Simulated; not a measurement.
# Preparing CaWO4 (I4_1/a) as a host crystal

Aim: the runs on the perfect crystal CaWO4 (I4_1/a) that a defect calculation needs first.

Program: an electronic-structure code. Level of theory: plane-wave PAW DFT, PBEsol; single point of the host's primitive cell on a dense mesh, in the first sound run; inputs show where later runs differ. Results are calculated unless marked as measured.

## 1. The starting structure

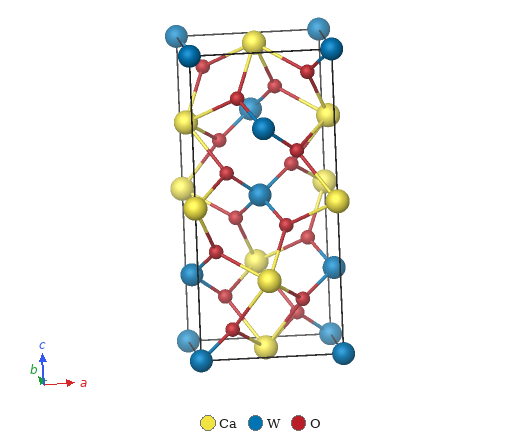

Start, viewed slightly off an axis; calcium yellow, tungsten blue, oxygen red. This picture shows the conventional cell, with its axes. Bonds to atoms that aren't drawn are left out. Some periodic images of atoms are drawn too.

## 2. Primitive cell on a dense mesh

A dense mesh gives the host's converged energy, against which the supercell's sampling is tested.

Input file dense/input.yaml:

```yaml
crystal:
  lattice:
    - [-2.611520642, 2.611520642, 5.6274002673]
    - [2.611520642, -2.611520642, 5.6274002673]
    - [2.611520642, 2.611520642, -5.6274002673]
  atoms:
    - { symbol: Ca, position: [0.25, 0.75, 0.5] }
    - { symbol: Ca, position: [0.5, 0.5, 0.0] }
    - { symbol: W, position: [0.75, 0.25, 0.5] }
    - { symbol: W, position: [0.0, 0.0, 0.0] }
    - { symbol: O, position: [0.1547145591, 0.7573044927, 0.0859641972] }
    - { symbol: O, position: [0.6713402955, 0.0687503619, 0.9140358028] }
    - { symbol: O, position: [0.5952854409, 0.4926955073, 0.4140358028] }
    - { symbol: O, position: [0.0786597045, 0.1812496381, 0.5859641972] }
    - { symbol: O, position: [0.5073044927, 0.9213402955, 0.1025899336] }
    - { symbol: O, position: [0.8187503619, 0.4047145591, 0.8974100664] }
    - { symbol: O, position: [0.2426955073, 0.3286597045, 0.3974100664] }
    - { symbol: O, position: [0.9312496381, 0.8452854409, 0.6025899336] }
basis:
  ecutwfc: 420
  xc_grid: 2
hamiltonian:
  xc: pbesol
kpoints:
  mp_grid: { grid: [8, 8, 8] }
scf:
  occupations: { method: fermi_dirac, width: 0.01 }
  max_iter: 80
```

Started as:

```bash
> dft run input.yaml --threads 4 --pin off --max-ram 15073MiB --backend cpu --events-out ev --progress --plain --runs-dir out
```

Numbers of over 12 decimals in the logs are rounded to 6 here.

What it wrote:

```text
Engine: dft, aarch64-unknown-linux-gnu
Pseudopotentials: kind: paw
Pseudopotential: Ca, paw, valence charge 10, recommended cutoff 420 eV (normal), Ca.paw
Pseudopotential: W, paw, valence charge 14, recommended cutoff 420 eV (normal), W.paw
Pseudopotential: O, paw, valence charge 6, recommended cutoff 420 eV (normal), O.paw
Functional definition: PBEsol
  exchange = pbesol_x
  correlation = pbesol_c
Crystal: 12 atoms, lattice volume = 153.516 Å³
Basis set: ecut = 420 eV, 3027 PW (Γ), exchange–correlation on 90×90×90 points (8 copies of the dense FFT grid, shifted against one another)
Bands: 60, of which v1, the nominal top of the filled ones, is band 48 counted from 1 (47 counted from 0)
Symmetry: 8 space group operations
Space group: I41/a (ITA 88), of the structure as read, at distance tolerance 5.4e-5 Å
k-points: 78 of 512
Non-local potential: Ca, projectors of the file, l = 0: 3, l = 1: 2, l = 2: 2
Non-local potential: W, projectors of the file, l = 0: 3, l = 1: 2, l = 2: 2, l = 3: 1
Non-local potential: O, projectors of the file, l = 0: 2, l = 1: 2, l = 2: 1
PAW form: soft (Blöchl's): semilocal exchange-correlation on the pseudo side does not see the compensation charge
PAW frozen core: Ca, regenerated for the run's functional, and the local potential with it (the file was generated under x = pbe(κ = 0.804, μ = 0.219515), c = pbe(β = 0.066725))
PAW frozen core: W, regenerated for the run's functional, and the local potential with it (the file was generated under x = pbe(κ = 0.804, μ = 0.219515), c = pbe(β = 0.066725))
PAW frozen core: O, regenerated for the run's functional, and the local potential with it (the file was generated under x = pbe(κ = 0.804, μ = 0.219515), c = pbe(β = 0.066725))
PAW one-centre angular grid: Ca, 110 points (default); XC on 64 Gauss nodes
PAW one-centre angular grid: W, 590 points (default); XC on 64 Gauss nodes
PAW one-centre angular grid: O, 110 points (default); XC on 64 Gauss nodes
Initial density: superposition of atomic densities (neutral atoms: chi_scale 0, normalization atom), corrected by the library's trained network
Initial wavefunctions: pseudopotential atomic-orbital guess
Functional: x = pbesol(κ = 0.804, μ = 0.123457), c = pbesol(β = 0.046)
SCF iter   1: F=—  HF=-28599.360599 eV  |F-HF|=—  |Δ(HF+E_count)|=         —  Δρ=1.62e-2  dr2=3.49e-1  ethr=1.77e-3  ⟨swp⟩=7.5  Hψ=20980  notcnv=0  defer=13
preconditioner: auto → Resta (q_TF=auto, 2.523 Å⁻¹)  ε∞=4.6  [insulator: Δε(μ)=3.918 eV  Ē_g=13.809 eV  σ=0.010 eV  W_gap=1.00  n_scr=36 (ndim 8)  ℏωp=26.1 eV  f_vac=0.038  D(μ)=0.00/eV (n_scr^D=0)  ε∞_Penn≈4.6]
SCF iter   2: F=—  HF=-28599.289336 eV  |F-HF|=—  |Δ(HF+E_count)|=   7.13e-2  Δρ=5.09e-3  dr2=4.57e-2  ethr=3.64e-4  ⟨swp⟩=2.0  Hψ=8000  notcnv=0  defer=624
SCF iter   3: F=—  HF=-28599.280866 eV  |F-HF|=—  |Δ(HF+E_count)|=   8.47e-3  Δρ=1.47e-3  dr2=3.40e-3  ethr=4.76e-5  ⟨swp⟩=2.0  Hψ=6235  notcnv=0  defer=234
automatic band count: iteration 3 solves 55 bands in place of 60: the levels show a gap, and the empty bands left out lie too high to hold charge; the band table lists the bands solved (type scf.n_extra_bands for more)
SCF iter   4: F=—  HF=-28599.280594 eV  |F-HF|=—  |Δ(HF+E_count)|=   2.72e-4  Δρ=3.31e-4  dr2=1.39e-4  ethr=3.54e-6  ⟨swp⟩=3.1  Hψ=7963  notcnv=0  defer=234
SCF iter   5: F=—  HF=-28599.280594 eV  |F-HF|=—  |Δ(HF+E_count)|=   3.59e-7  Δρ=7.03e-5  dr2=8.53e-6  ethr=1.45e-7  ⟨swp⟩=2.1  Hψ=6000  notcnv=0  defer=234
SCF iter   6: F=—  HF=-28599.280598 eV  |F-HF|=—  |Δ(HF+E_count)|=   3.33e-6  Δρ=1.98e-5  dr2=6.70e-7  ethr=8.89e-9  ⟨swp⟩=2.7  Hψ=8036  notcnv=0  defer=234
SCF iter   7: F=-28599.280599 eV  HF=-28599.280599 eV  |F-HF|=3.51e-8  |Δ(HF+E_count)|=   1.27e-6  Δρ=3.91e-6  dr2=2.77e-8  ethr=1.60e-10  ⟨swp⟩=2.3  Hψ=8417  notcnv=0
SCF 1 converged in 7 iterations: F = -28599.280599 eV  dr2 = 2.77e-8
  greatest PAW one-centre occupation: 1.000 electrons in one spin orbital (limit 2), on the W atom at site 3 (counted from 0), in its partial waves of l = 0
SCF converged after 7 iterations
Free energy (F): -28599.280599 eV
Harris-Foulkes:  -28599.280599 eV  (|F-HF|=3.51e-8)
Internal energy: -28599.280599 eV  (E = F + TS)
E sigma→0 (E₀):  -28599.280599 eV
Fermi energy:    9.477459 eV
--- Per-component energies (eV) ---
  E_band       = -781.094402
  E_kinetic    = 2847.399258
  E_local      = -6298.551504  (includes V_loc(G=0)·N_el)
  E_nonlocal   = 519.647530
  E_hartree    = 2189.308788
  E_xc         = -1381.687289
  E_vxc        = -1561.123348  (∫ρ·V_xc dr)
  E_paw        = -19762.963002  (= ΣΔE_a)
  E_vpaw       = -667.106277  (= ΣTr[D̂ρ^β])
  E_aug_tail   = 0.019412  (compensation charges beyond the density's cutoff)
  E_ewald      = -6713.417269
  E_core_change = 0.963476  (= ΣΔE_core)
  E_smearing   = -0.000000  (= −TS)
  E_closure    = -0.000000  (closes the sum)
  Σ components = -28599.280599   (vs F -28599.280599, Δ=0.00e0)
```

It took 7.7 s on 4 threads of Arm Neoverse V1, shared host; peak memory 0.84 GiB.

## 3. Self-consistent run

This step: plane-wave PAW DFT, PBEsol; single point of the defect-free supercell, a test of its k-points.

System of this step: CaWO4 (I4_1/a). The cell holds 144 atoms: 24 Ca, 24 W and 96 O. Its edges and angles: a = 13.462 Å, b = 13.462 Å, c = 20.193 Å, α = 134.3°, β = 134.3°, γ = 66.6°.

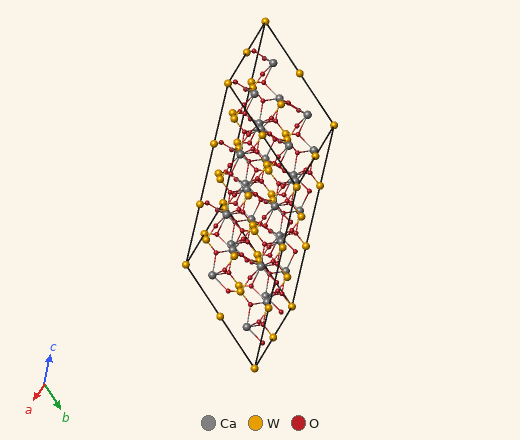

The cell of this step (calcium grey, tungsten orange, oxygen red). Bonds to atoms that aren't drawn are left out. Some periodic images of atoms are drawn too.

Input file pristine.sampling/input.yaml:

```yaml
crystal:
  lattice:
    - [-5.223041284, 5.223041284, 11.2548005346]
    - [5.223041284, -5.223041284, 11.2548005346]
    - [7.834561926, 7.834561926, -16.882200802]
  atoms:
    - { symbol: Ca, position: [0.125, 0.375, 0.1666666667] }
    - { symbol: Ca, position: [0.25, 0.25, 0.0] }
    - { symbol: W, position: [0.375, 0.125, 0.1666666667] }
    - { symbol: W, position: [0.0, 0.0, 0.0] }
    - { symbol: O, position: [0.0773572796, 0.3786522464, 0.0286547324] }
    - { symbol: O, position: [0.3356701478, 0.034375181, 0.3046786009] }
    - { symbol: O, position: [0.2976427204, 0.2463477536, 0.1380119343] }
    - { symbol: O, position: [0.0393298522, 0.090624819, 0.1953213991] }
    - { symbol: O, position: [0.2536522464, 0.4606701478, 0.0341966445] }
    - { symbol: O, position: [0.4093751809, 0.2023572796, 0.2991366888] }
    - { symbol: O, position: [0.1213477536, 0.1643298522, 0.1324700221] }
    - { symbol: O, position: [0.465624819, 0.4226427204, 0.2008633112] }
    - { symbol: Ca, position: [0.125, 0.375, 0.5] }
    - { symbol: Ca, position: [0.25, 0.25, 0.3333333333] }
    - { symbol: W, position: [0.375, 0.125, 0.5] }
    - { symbol: W, position: [0.0, 0.0, 0.3333333333] }
    - { symbol: O, position: [0.0773572796, 0.3786522464, 0.3619880657] }
    - { symbol: O, position: [0.3356701478, 0.034375181, 0.6380119343] }
    - { symbol: O, position: [0.2976427204, 0.2463477536, 0.4713452676] }
    - { symbol: O, position: [0.0393298522, 0.090624819, 0.5286547324] }
    - { symbol: O, position: [0.2536522464, 0.4606701478, 0.3675299779] }
    - { symbol: O, position: [0.4093751809, 0.2023572796, 0.6324700221] }
    - { symbol: O, position: [0.1213477536, 0.1643298522, 0.4658033555] }
    - { symbol: O, position: [0.465624819, 0.4226427204, 0.5341966445] }
    - { symbol: Ca, position: [0.125, 0.375, 0.8333333333] }
    - { symbol: Ca, position: [0.25, 0.25, 0.6666666667] }
    - { symbol: W, position: [0.375, 0.125, 0.8333333333] }
    - { symbol: W, position: [0.0, 0.0, 0.6666666667] }
    - { symbol: O, position: [0.0773572796, 0.3786522464, 0.6953213991] }
    - { symbol: O, position: [0.3356701478, 0.034375181, 0.9713452676] }
[... 108 atom lines left out ...]
    - { symbol: O, position: [0.7976427205, 0.7463477537, 0.8046786009] }
    - { symbol: O, position: [0.5393298522, 0.590624819, 0.8619880657] }
    - { symbol: O, position: [0.7536522463, 0.9606701478, 0.7008633112] }
    - { symbol: O, position: [0.909375181, 0.7023572795, 0.9658033555] }
    - { symbol: O, position: [0.6213477537, 0.6643298522, 0.7991366888] }
    - { symbol: O, position: [0.965624819, 0.9226427204, 0.8675299779] }
basis:
  ecutwfc: 420
  xc_grid: 2
hamiltonian:
  xc: pbesol
kpoints:
  mp_grid: { grid: [1, 1, 1] }
scf:
  occupations: { method: fermi_dirac, width: 0.01 }
  max_iter: 80
```

What it wrote:

```text
[...]
Crystal: 144 atoms, lattice volume = 1842.197 Å³
Basis set: ecut = 420 eV, 36007 PW (Γ), exchange–correlation on 180×180×270 points (8 copies of the dense FFT grid, shifted against one another)
Bands: 720, of which v1, the nominal top of the filled ones, is band 576 counted from 1 (575 counted from 0)
Symmetry: 24 space group operations
[...]
k-points: 1
[...]
SCF iter   1: F=—  HF=-343192.333047 eV  |F-HF|=—  |Δ(HF+E_count)|=         —  Δρ=1.62e-2  dr2=4.22e0  ethr=1.77e-3  ⟨swp⟩=6.0  Hψ=3048  notcnv=0  defer=31
[...]
SCF iter   8: F=-343191.367687 eV  HF=-343191.367687 eV  |F-HF|=1.71e-7  |Δ(HF+E_count)|=   1.75e-6  Δρ=4.22e-6  dr2=2.94e-7  ethr=8.68e-11  ⟨swp⟩=1.0  Hψ=1639  notcnv=0
SCF 1 converged in 8 iterations: F = -343191.367687 eV  dr2 = 2.94e-7
[...]
SCF converged after 8 iterations
Free energy (F): -343191.367687 eV
[...]
Internal energy: -343191.367687 eV  (E = F + TS)
E sigma→0 (E₀):  -343191.367687 eV
Fermi energy:    9.476908 eV
[...]
```

Elapsed: 40 s, on 4 threads; peak memory 3.4 GiB; 2.6 min of CPU time.

Numbers from this step:

```
energy over dense mesh : -3.47e-6 eV/atom
```

(Continued in part 2 of 3.)

[Logs are printed without paths, hosts, clocks, repeated set-up lines and the standing remarks that a program may print on its own settings, such as how far it seeks lower states.]

[Hosts, paths, dates, database ids (printed as entryN), source tags and the programs' standing remarks are cut or masked in the printed files.]

[Runs of the host that timed out are not shown.]

[For some hosts the program warned that the k-mesh of the response run may be too coarse for force constants and the static dielectric constant; such warnings are not always shown.]
